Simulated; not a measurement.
# TlBr (Fm-3m): converging a phonon calculation, part 3 of 3

Wanted: convergence of the phonons of TlBr (Fm-3m) against cost.

DFT LDA, scalar-relativistic, plane waves, PAW; PAW set soft_1.

So far. Step 11 (Another k mesh, q mesh 2×2×2): The highest optical mode at the zone centre (no LO-TO term) is 67.6 cm⁻¹, +0.0 cm⁻¹ against the base run. Step 12 (Another k mesh, k-mesh 12×12×12, q mesh 2×2×2): The highest optical mode at the zone centre (no LO-TO term) is 67.6 cm⁻¹, +0.0 cm⁻¹ against the base run. The relaxed cell has a = 6.422 Å (conventional setting).

## (13) The series together

Times are for 4 threads of AMD EPYC 9R45, shared host. Results by setting:

```csv
no.,k-mesh,lowest mode on the q mesh (acoustic modes at Γ apart) (cm⁻¹),highest frequency on the path or at a solved wavevector (cm⁻¹),time,memory (GiB)
1,6×6×6,13.6,114.3,6.5 s,0.59
2,8×8×8,14.12,114.5,9.2 s,0.69
3,12×12×12,14.19,114.5,23 s,1.2
```

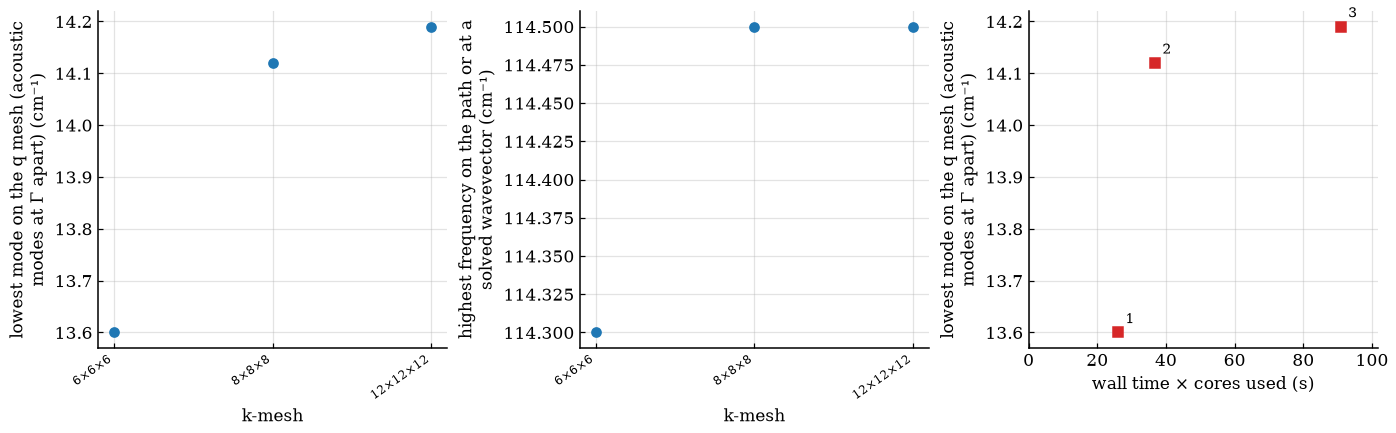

The series as plots; the last panel sets the first result against cost, with the runs numbered as in the table.

The runs together. The phonon density of states by wavenumber; read off at these points; values in 1/cm⁻¹/cell:

```csv
wavenumber (cm⁻¹),6×6×6,8×8×8,12×12×12
5.0,1.8e-4,1.8e-4,1.8e-4
10.0,0.00123,0.00124,0.00124
15.0,0.00445,0.00388,0.00382
20.0,0.0159,0.0154,0.0153
25.0,0.0441,0.0430,0.0429
30.0,0.110,0.107,0.106
35.0,0.197,0.197,0.197
36.5,0.217,0.222,0.223
40.0,0.0431,0.0446,0.0447
45.0,0.0278,0.0277,0.0277
50.0,0.0429,0.0430,0.0430
52.5,0.0728,0.0735,0.0735
55.0,0.0492,0.0495,0.0495
60.0,0.0278,0.0278,0.0278
65.0,0.0203,0.0189,0.0187
70.0,0.0824,0.0796,0.0793
75.0,0.204,0.207,0.207
80.0,0.135,0.136,0.136
85.0,0.0650,0.0681,0.0685
90.0,0.0240,0.0240,0.0240
95.0,0.0249,0.0249,0.0249
100.0,0.0263,0.0263,0.0263
105.0,0.0256,0.0255,0.0255
110.0,0.0140,0.0141,0.0141
```

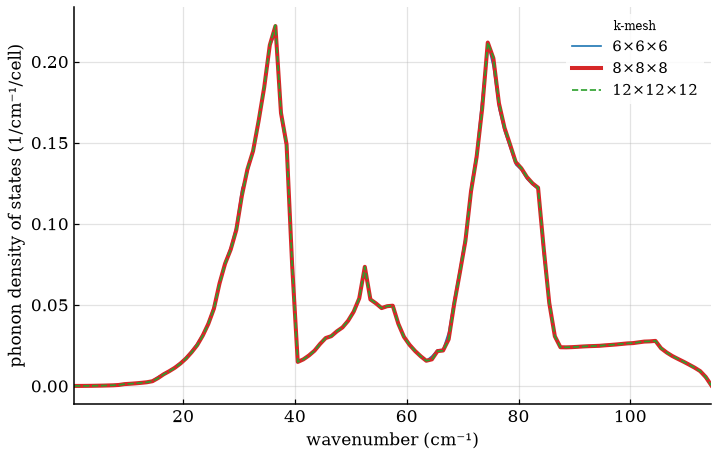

Phonon density of states, plotted against wavenumber.

The runs together, line C_V. The C_V, 6×6×6 = 8×8×8 = 12×12×12 by temperature:

```csv
temperature (K),"C_V, 6×6×6 = 8×8×8 = 12×12×12 (J/mol-atom/K)"
0,0
50,19.3
100,23.3
150,24.2
200,24.5
250,24.7
300,24.7
350,24.8
400,24.8
450,24.9
500,24.9
550,24.9
600,24.9
650,24.9
700,24.9
750,24.9
800,24.9
850,24.9
900,24.9
950,24.9
1000,24.9
```

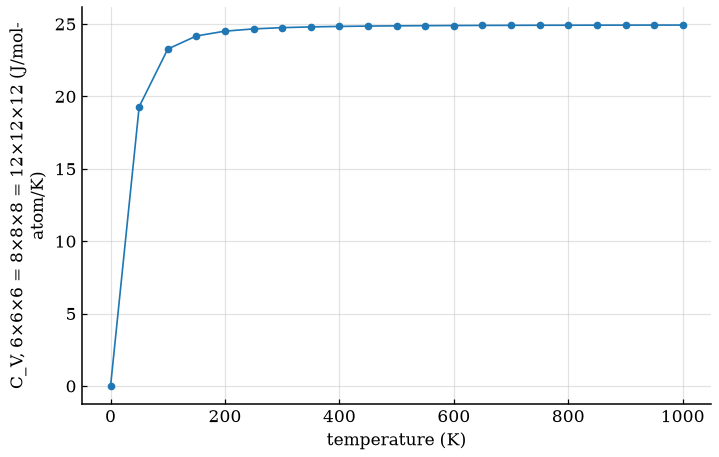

C_V, 6×6×6 = 8×8×8 = 12×12×12, plotted against temperature.

## (14) Another cutoff, cutoff 170 eV, q mesh 2×2×2

The cutoff is set to 170 eV on a small fixed q mesh.

The input, input.yaml:

```yaml
crystal:
  lattice:
    - [0.0, 3.2107813411, 3.2107813411]
    - [3.2107813411, 0.0, 3.2107813411]
    - [3.2107813411, 3.2107813411, 0.0]
  atoms:
    - { symbol: Tl, position: [0.0, 0.0, 0.0] }
    - { symbol: Br, position: [0.5, 0.5, 0.5] }
kpoints:
  mp_grid: { grid: [8, 8, 8] }
hamiltonian:
  xc: lda
  pseudopotentials: { kind: paw, paw: { folder: soft_1 }, xc_functional: pbe }
scf:
  occupations: { method: fixed }
output:
  eigenvalues: true
phonons:
  method: dfpt
  qmesh: [2, 2, 2]
  temperatures: { t_max: 1000, t_step: 50 }
  qpath:
    path:
      - [[0.0, 0.0, 0.0], [0.5, 0.0, 0.5], [0.625, 0.25, 0.625]]
      - [[0.375, 0.375, 0.75], [0.0, 0.0, 0.0], [0.5, 0.5, 0.5], [0.5, 0.25, 0.75], [0.5, 0.0, 0.5]]
    npoints: 10
basis:
  ecutwfc: 170
```

Command:

```sh
$ dft run input.yaml --threads 4 --pin off --max-ram 10240MiB --backend cpu --events-out ev --progress --plain --runs-dir out
```

Numbers of over 12 decimals in the logs are rounded to 6 here.

What it wrote:

```text
Warning: basis.ecutwfc = 170 eV is below the records' recommended 420 eV, and the density's cutoff is lower with it unless basis.ecutrho_ratio is high enough to keep the records' density cutoff: compare with a run at a higher cutoff
[...]
Crystal: 2 atoms, lattice volume = 66.201 Å³
Basis set: ecut = 170 eV, 331 PW (Γ), exchange–correlation on 40×40×40 points (8 copies of the dense FFT grid, shifted against one another)
Bands: 14, of which v1, the nominal top of the filled ones, is band 10 counted from 1 (9 counted from 0)
Symmetry: 48 space group operations
k-points: 29 of 512
[...]
SCF iter   1: F=—  HF=-13833.534496 eV  |F-HF|=—  |Δ(HF+E_count)|=         —  Δρ=6.24e-2  dr2=1.55e0  ethr=3.10e-3  ⟨swp⟩=3.6  Hψ=1684  notcnv=0  defer=42
[...]
SCF iter   8: F=-13832.691063 eV  HF=-13832.691063 eV  |F-HF|=1.82e-12  |Δ(HF+E_count)|=  1.46e-11  Δρ=4.84e-8  dr2=1.66e-12  ethr=1.00e-12  ⟨swp⟩=6.2  Hψ=2028  notcnv=0
SCF 1 converged in 8 iterations: F = -13832.691063 eV  dr2 = 1.66e-12
[...]
k-points: 59 of 512 (irreducible under 8 space group operations, time reversal used)
[...]
SCF iter   2: F=-13832.691063 eV  HF=-13832.691063 eV  |F-HF|=1.82e-12  |Δ(HF+E_count)|=   1.68e-9  Δρ=2.54e-8  dr2=5.48e-13  ethr=1.00e-12  ⟨swp⟩=6.6  Hψ=3436  notcnv=0
SCF 2 converged in 2 iterations: F = -13832.691063 eV  dr2 = 5.48e-13
[...]
SCF converged after 8 iterations
Free energy (F): -13832.691063 eV
[...]
Internal energy: -13832.691063 eV  (E = F + TS)
E sigma→0 (E₀):  -13832.691063 eV
Fermi energy:    4.756360 eV
[...]
--- Band table (eV; the first three rows and the last of 29) ---
  k-point 0: bands = [... 6 lower, 0.1344, 2.8312, 2.8312, 2.8312, 11.5467, 11.5467, 11.5467, 12.8767]
  k-point 1: bands = [... 6 lower, -0.1379, 2.8606, 2.8606, 3.1474, 10.1703, 10.9399, 10.9399, 12.6441]
  k-point 2: bands = [... 6 lower, -0.6438, 2.9481, 2.9481, 3.8146, 8.5307, 9.9805, 9.9805, 12.6442]
  k-point 28: bands = [... 6 lower, -0.3316, 1.6609, 1.6609, 3.8077, 8.8453, 10.0248, 10.0248, 13.9841]
[...]
ASR residual: 5.434e-5 → 0.000e0 eV/Å²; symmetrization residual: 1.148e-5 eV/Å²
  ASR residual per site (eV/Å²): 1.42e-5 5.43e-5
  Γ frequencies (cm⁻¹): 0.00 0.00 0.00 67.42 67.42 67.42
  Unit cell's response to a homogeneous field, on a k mesh of 8×8×8: 1 representative field direction (Σ response iterations 7)
  ε∞ (high-frequency dielectric tensor):
        5.216277    -0.000000     0.000000
        0.000000     5.216277    -0.000000
        0.000000     0.000000     5.216277
  ε⁰ (static dielectric tensor): not given — the deck does not say what the cell's rigid motions are, and on a molecule in a box or a wire the rigid rotations would enter the sum over the modes at Γ. For a crystal or a slab, whose only rigid motions are the translations, set phonons.rigid_motions: translations.
  Born effective charges Z* (e; rows j = field, columns β = displacement):
    site 0:
         1.82504   -0.00000    0.00000
         0.00000    1.82504    0.00000
         0.00000   -0.00000    1.82504
    site 1:
        -1.82504    0.00000   -0.00000
        -0.00000   -1.82504   -0.00000
         0.00000    0.00000   -1.82504
  Z* charge neutrality: 1.617e-5 e pre-enforcement
  k-mesh period / interband length: 36.3 Å / 2.06 Å = 17.67 at k = (0.0000, 0.0000, -0.5000), direct gap 1.963 eV — 14 or more, which is no proof of convergence
  optical modes at Γ without the LO–TO term, one row a degenerate level:
      ω (cm⁻¹)  modes    IR ((D/Å)²/amu)
         67.42      3             4.0131
  optical modes at Γ + LO–TO along q̂ = [1.0000, 0.0000, 0.0000]:
      ω (cm⁻¹)  modes    IR ((D/Å)²/amu)
         67.42      2             2.6754
        113.17      1             1.3377
  optical modes at Γ + LO–TO along q̂ = [0.0000, 1.0000, 0.0000]:
      ω (cm⁻¹)  modes    IR ((D/Å)²/amu)
         67.42      2             2.6754
        113.17      1             1.3377
  optical modes at Γ + LO–TO along q̂ = [0.0000, 0.0000, 1.0000]:
      ω (cm⁻¹)  modes    IR ((D/Å)²/amu)
         67.42      2             2.6754
        113.17      1             1.3377
--- Phonons (arbitrary-q DFPT): 3 irreducible q on the 2×2×2 mesh ---
[...]
interpolated dispersion: 63 rows × 6 modes
[...]
```

Run time: 3.3 s. Hardware: 4 threads of AMD EPYC 9R45, shared host; peak memory 0.48 GiB.

The run finished; it serves as a test, and its numbers are not taken as the result.

## (15) Another cutoff, cutoff 230 eV, q mesh 2×2×2

The cutoff is set to 230 eV on a small fixed q mesh.

input.yaml: that of step 14 with these lines changed.

```diff
@@ -27,2 +27,2 @@
 basis:
-  ecutwfc: 170
+  ecutwfc: 230
```

What it wrote:

```text
[...]
Crystal: 2 atoms, lattice volume = 66.201 Å³
Basis set: ecut = 230 eV, 531 PW (Γ), exchange–correlation on 48×48×48 points (8 copies of the dense FFT grid, shifted against one another)
Bands: 14, of which v1, the nominal top of the filled ones, is band 10 counted from 1 (9 counted from 0)
Symmetry: 48 space group operations
k-points: 29 of 512
[...]
SCF iter   1: F=—  HF=-13842.828159 eV  |F-HF|=—  |Δ(HF+E_count)|=         —  Δρ=2.74e-2  dr2=9.55e-1  ethr=3.10e-3  ⟨swp⟩=3.9  Hψ=1693  notcnv=0  defer=29
[...]
SCF iter   8: F=-13842.449100 eV  HF=-13842.449100 eV  |F-HF|=1.82e-12  |Δ(HF+E_count)|=  3.64e-11  Δρ=9.36e-8  dr2=5.07e-12  ethr=1.00e-12  ⟨swp⟩=7.9  Hψ=2386  notcnv=0
SCF 1 converged in 8 iterations: F = -13842.449100 eV  dr2 = 5.07e-12
[...]
k-points: 59 of 512 (irreducible under 8 space group operations, time reversal used)
[...]
SCF iter   4: F=-13842.449100 eV  HF=-13842.449100 eV  |F-HF|=2.36e-11  |Δ(HF+E_count)|=  2.73e-11  Δρ=3.88e-7  dr2=4.51e-11  ethr=1.00e-12  ⟨swp⟩=4.9  Hψ=2977  notcnv=0
SCF 2 converged in 4 iterations: F = -13842.449100 eV  dr2 = 4.51e-11
[...]
SCF converged after 8 iterations
Free energy (F): -13842.449100 eV
[...]
Internal energy: -13842.449100 eV  (E = F + TS)
E sigma→0 (E₀):  -13842.449100 eV
Fermi energy:    4.954608 eV
[...]
--- Band table (eV; the first three rows and the last of 29) ---
  k-point 0: bands = [... 6 lower, 0.3429, 2.7859, 2.7859, 2.7859, 11.2375, 11.2375, 11.2375, 12.7237]
  k-point 1: bands = [... 6 lower, 0.0552, 2.8163, 2.8163, 3.1345, 9.9814, 10.6358, 10.6358, 12.5413]
  k-point 2: bands = [... 6 lower, -0.4676, 2.8952, 2.8952, 3.8422, 8.3703, 9.6934, 9.6934, 12.5442]
  k-point 28: bands = [... 6 lower, -0.0754, 1.5817, 1.5817, 3.8623, 8.5478, 9.8516, 9.8516, 13.8068]
[...]
ASR residual: 8.793e-5 → 0.000e0 eV/Å²; symmetrization residual: 8.962e-6 eV/Å²
  ASR residual per site (eV/Å²): 3.79e-5 8.79e-5
  Γ frequencies (cm⁻¹): 0.00 0.00 0.00 70.23 70.23 70.23
[...]
ε∞ (high-frequency dielectric tensor):
        5.814742    -0.000000    -0.000000
       -0.000000     5.814742    -0.000000
       -0.000000    -0.000000     5.814742
[...]
Born effective charges Z* (e; rows j = field, columns β = displacement):
    site 0:
         1.97355   -0.00000    0.00000
         0.00000    1.97355    0.00000
        -0.00000    0.00000    1.97355
    site 1:
        -1.97355    0.00000   -0.00000
         0.00000   -1.97355   -0.00000
         0.00000   -0.00000   -1.97355
  Z* charge neutrality: 5.721e-6 e pre-enforcement
[...]
optical modes at Γ without the LO–TO term, one row a degenerate level:
      ω (cm⁻¹)  modes    IR ((D/Å)²/amu)
         70.23      3             4.6927
  optical modes at Γ + LO–TO along q̂ = [1.0000, 0.0000, 0.0000]:
      ω (cm⁻¹)  modes    IR ((D/Å)²/amu)
         70.23      2             3.1285
        116.61      1             1.5642
  optical modes at Γ + LO–TO along q̂ = [0.0000, 1.0000, 0.0000]:
      ω (cm⁻¹)  modes    IR ((D/Å)²/amu)
         70.23      2             3.1285
        116.61      1             1.5642
  optical modes at Γ + LO–TO along q̂ = [0.0000, 0.0000, 1.0000]:
      ω (cm⁻¹)  modes    IR ((D/Å)²/amu)
         70.23      2             3.1285
        116.61      1             1.5642
--- Phonons (arbitrary-q DFPT): 3 irreducible q on the 2×2×2 mesh ---
[...]
interpolated dispersion: 63 rows × 6 modes
[...]
```

Run time: 4 s. Hardware: 4 threads; peak memory 0.53 GiB.

The run finished; it serves as a test, and its numbers are not taken as the result.

## (16) Another cutoff, cutoff 290 eV, q mesh 2×2×2

The cutoff is set to 290 eV on a small fixed q mesh.

input.yaml: that of step 15 with these lines changed.

```diff
@@ -27,2 +27,2 @@
 basis:
-  ecutwfc: 230
+  ecutwfc: 290
```

What it wrote:

```text
[...]
Crystal: 2 atoms, lattice volume = 66.201 Å³
Basis set: ecut = 290 eV, 725 PW (Γ), exchange–correlation on 54×54×54 points (8 copies of the dense FFT grid, shifted against one another)
Bands: 14, of which v1, the nominal top of the filled ones, is band 10 counted from 1 (9 counted from 0)
Symmetry: 48 space group operations
k-points: 29 of 512
[...]
SCF iter   1: F=—  HF=-13843.879668 eV  |F-HF|=—  |Δ(HF+E_count)|=         —  Δρ=2.85e-2  dr2=1.14e0  ethr=3.10e-3  ⟨swp⟩=4.0  Hψ=1750  notcnv=0  defer=25
[...]
SCF iter   9: F=-13843.435544 eV  HF=-13843.435544 eV  |F-HF|=3.64e-12  |Δ(HF+E_count)|=  3.64e-12  Δρ=2.39e-8  dr2=3.36e-13  ethr=1.00e-12  ⟨swp⟩=5.0  Hψ=1659  notcnv=0
SCF 1 converged in 9 iterations: F = -13843.435544 eV  dr2 = 3.36e-13
[...]
k-points: 59 of 512 (irreducible under 8 space group operations, time reversal used)
[...]
SCF iter   7: F=-13843.435544 eV  HF=-13843.435544 eV  |F-HF|=2.18e-11  |Δ(HF+E_count)|=  3.82e-11  Δρ=2.76e-7  dr2=2.64e-11  ethr=1.00e-12  ⟨swp⟩=5.1  Hψ=3026  notcnv=0
SCF 2 converged in 7 iterations: F = -13843.435544 eV  dr2 = 2.64e-11
[...]
SCF converged after 9 iterations
Free energy (F): -13843.435544 eV
[...]
Internal energy: -13843.435544 eV  (E = F + TS)
E sigma→0 (E₀):  -13843.435544 eV
Fermi energy:    4.982276 eV
[...]
--- Band table (eV; the first three rows and the last of 29) ---
  k-point 0: bands = [... 6 lower, 0.3573, 2.7835, 2.7835, 2.7835, 11.1890, 11.1890, 11.1890, 12.7056]
  k-point 1: bands = [... 6 lower, 0.0701, 2.8151, 2.8151, 3.1330, 9.9451, 10.5885, 10.5885, 12.5285]
  k-point 2: bands = [... 6 lower, -0.4522, 2.8963, 2.8963, 3.8443, 8.3282, 9.6408, 9.6408, 12.5230]
  k-point 28: bands = [... 6 lower, -0.0458, 1.5725, 1.5725, 3.8770, 8.4921, 9.8221, 9.8221, 13.7614]
[...]
ASR residual: 3.113e-5 → 0.000e0 eV/Å²; symmetrization residual: 3.694e-6 eV/Å²
  ASR residual per site (eV/Å²): 2.03e-5 3.11e-5
  Γ frequencies (cm⁻¹): 0.00 0.00 0.00 66.87 66.87 66.87
[...]
ε∞ (high-frequency dielectric tensor):
        5.971824    -0.000000     0.000000
        0.000000     5.971824     0.000000
        0.000000     0.000000     5.971824
[...]
Born effective charges Z* (e; rows j = field, columns β = displacement):
    site 0:
         1.98582    0.00000   -0.00000
         0.00000    1.98582    0.00000
         0.00000    0.00000    1.98582
    site 1:
        -1.98582   -0.00000    0.00000
        -0.00000   -1.98582   -0.00000
         0.00000   -0.00000   -1.98582
  Z* charge neutrality: 1.904e-5 e pre-enforcement
[...]
optical modes at Γ without the LO–TO term, one row a degenerate level:
      ω (cm⁻¹)  modes    IR ((D/Å)²/amu)
         66.87      3             4.7513
  optical modes at Γ + LO–TO along q̂ = [1.0000, 0.0000, 0.0000]:
      ω (cm⁻¹)  modes    IR ((D/Å)²/amu)
         66.87      2             3.1675
        114.09      1             1.5838
  optical modes at Γ + LO–TO along q̂ = [0.0000, 1.0000, 0.0000]:
      ω (cm⁻¹)  modes    IR ((D/Å)²/amu)
         66.87      2             3.1675
        114.09      1             1.5838
  optical modes at Γ + LO–TO along q̂ = [0.0000, 0.0000, 1.0000]:
      ω (cm⁻¹)  modes    IR ((D/Å)²/amu)
         66.87      2             3.1675
        114.09      1             1.5838
--- Phonons (arbitrary-q DFPT): 3 irreducible q on the 2×2×2 mesh ---
[...]
interpolated dispersion: 63 rows × 6 modes
[...]
```

Run time: 5.2 s. Hardware: 4 threads; peak memory 0.58 GiB.

The run finished; it serves as a test, and its numbers are not taken as the result.

## (17) Another cutoff, cutoff 360 eV, q mesh 2×2×2

The cutoff is set to 360 eV on a small fixed q mesh.

input.yaml: that of step 16 with these lines changed.

```diff
@@ -27,2 +27,2 @@
 basis:
-  ecutwfc: 290
+  ecutwfc: 360
```

What it wrote:

```text
[...]
Crystal: 2 atoms, lattice volume = 66.201 Å³
Basis set: ecut = 360 eV, 965 PW (Γ), exchange–correlation on 60×60×60 points (8 copies of the dense FFT grid, shifted against one another)
Bands: 14, of which v1, the nominal top of the filled ones, is band 10 counted from 1 (9 counted from 0)
Symmetry: 48 space group operations
k-points: 29 of 512
[...]
optical modes at Γ + LO–TO along q̂ = [0.0000, 1.0000, 0.0000]:
      ω (cm⁻¹)  modes    IR ((D/Å)²/amu)
         67.53      2             3.1753
        114.47      1             1.5876
  optical modes at Γ + LO–TO along q̂ = [0.0000, 0.0000, 1.0000]:
      ω (cm⁻¹)  modes    IR ((D/Å)²/amu)
         67.53      2             3.1753
        114.47      1             1.5876
--- Phonons (arbitrary-q DFPT): 3 irreducible q on the 2×2×2 mesh ---
[...]
interpolated dispersion: 63 rows × 6 modes
[...]
[key lines of the parts left out:]
SCF converged after 9 iterations
Free energy (F): -13843.506744 eV
Fermi energy:    4.984716 eV
```

The job ended after 6.4 s (4 threads; peak memory 0.66 GiB; 23 s of CPU time).

The highest optical mode at the zone centre (no LO-TO term) is 67.5 cm⁻¹, -0.0 cm⁻¹ against the base run.

## (18) Another cutoff, cutoff 550 eV, q mesh 2×2×2

The cutoff is set to 550 eV on a small fixed q mesh.

input.yaml: that of step 17 with these lines changed.

```diff
@@ -27,2 +27,2 @@
 basis:
-  ecutwfc: 360
+  ecutwfc: 550
```

What it wrote:

```text
[...]
Crystal: 2 atoms, lattice volume = 66.201 Å³
Basis set: ecut = 550 eV, 1917 PW (Γ), exchange–correlation on 72×72×72 points (8 copies of the dense FFT grid, shifted against one another)
Bands: 14, of which v1, the nominal top of the filled ones, is band 10 counted from 1 (9 counted from 0)
Symmetry: 48 space group operations
k-points: 29 of 512
[...]
optical modes at Γ + LO–TO along q̂ = [0.0000, 1.0000, 0.0000]:
      ω (cm⁻¹)  modes    IR ((D/Å)²/amu)
         67.51      2             3.1808
        114.42      1             1.5904
  optical modes at Γ + LO–TO along q̂ = [0.0000, 0.0000, 1.0000]:
      ω (cm⁻¹)  modes    IR ((D/Å)²/amu)
         67.51      2             3.1808
        114.42      1             1.5904
--- Phonons (arbitrary-q DFPT): 3 irreducible q on the 2×2×2 mesh ---
[...]
interpolated dispersion: 63 rows × 6 modes
[...]
[key lines of the parts left out:]
SCF converged after 9 iterations
Free energy (F): -13843.510604 eV
Fermi energy:    4.984489 eV
```

Run time: 14 s. Hardware: 4 threads; peak memory 0.81 GiB.

Frequencies (cm⁻¹) solved at each irreducible wavevector; negative means imaginary. Frequencies by wavevector, by row:

```csv
q in reciprocal lattice units,star,mode 1,mode 2,mode 3,mode 4,mode 5,mode 6
0 0 0,1,0,0,0,67.5,67.5,67.5
0 0 -0.5,4,39.2,39.2,68.1,86.7,86.7,105
0 -0.5 -0.5,3,14.1,14.1,20.4,64.2,67.1,67.1
```

The highest optical mode at the zone centre (no LO-TO term) is 67.5 cm⁻¹, -0.1 cm⁻¹ against the base run.

## (19) Summary of results

```json
{
  "mean frequency, q mesh 2×2×2": "59.9 cm⁻¹",
  "mean frequency, q mesh 6×6×6": "59.4 cm⁻¹",
  "highest optical mode at the zone centre (no LO-TO term), k-mesh 2×2×2": "-79.0 cm⁻¹",
  "highest optical mode at the zone centre (no LO-TO term), k-mesh 4×4×4": "63.7 cm⁻¹",
  "highest optical mode at the zone centre (no LO-TO term), k-mesh 6×6×6": "67.3 cm⁻¹",
  "highest optical mode at the zone centre (no LO-TO term), k-mesh 8×8×8": "67.6 cm⁻¹",
  "highest optical mode at the zone centre (no LO-TO term), k-mesh 12×12×12": "67.6 cm⁻¹",
  "highest optical mode at the zone centre (no LO-TO term), cutoff 170 eV": "67.4 cm⁻¹",
  "highest optical mode at the zone centre (no LO-TO term), cutoff 230 eV": "70.2 cm⁻¹",
  "highest optical mode at the zone centre (no LO-TO term), cutoff 290 eV": "66.9 cm⁻¹",
  "highest optical mode at the zone centre (no LO-TO term), cutoff 360 eV": "67.5 cm⁻¹",
  "highest optical mode at the zone centre (no LO-TO term), cutoff 550 eV": "67.5 cm⁻¹"
}
```

What this shows: Over the whole q mesh series, coarse runs included, the lowest frequency on the path runs from -23.7 to 0.0 cm⁻¹; from 4×4×4 on it stays within 0.1 cm⁻¹ of the finest run (6×6×6), against a tolerance of 1.0. The k mesh changes along this series too, so part of the change is its. Over the whole k mesh series, coarse runs included, the lowest mode on the q mesh (acoustic modes at Γ apart) runs from -123.6 to 14.2 cm⁻¹; from 8×8×8 on all solved modes stay within 0.2 cm⁻¹ of the finest run (12×12×12), against a tolerance of 1.1. Over the whole cutoff series, coarse runs included, the lowest mode on the q mesh (acoustic modes at Γ apart) runs from 14.1 to 20.8 cm⁻¹; from 290 eV on all solved modes stay within 0.6 cm⁻¹ of the finest run (550 eV), against a tolerance of 1.0. All runs share the cell relaxed at the base settings, which is not exactly at rest under another k mesh or cutoff. Spin-orbit coupling is left out, which can matter for the heavy elements here. The PAW files were made for PBE and serve the other functionals too. These are harmonic frequencies at zero temperature: anharmonic shifts, linewidths and thermal expansion are left out.

[Logs are printed without paths, hosts, clocks, repeated set-up lines and the standing remarks that a program may print on its own settings, such as how far it seeks lower states.]

[Hosts, paths, dates, database ids (printed as entryN), source tags and the programs' standing remarks are cut or masked in the printed files.]
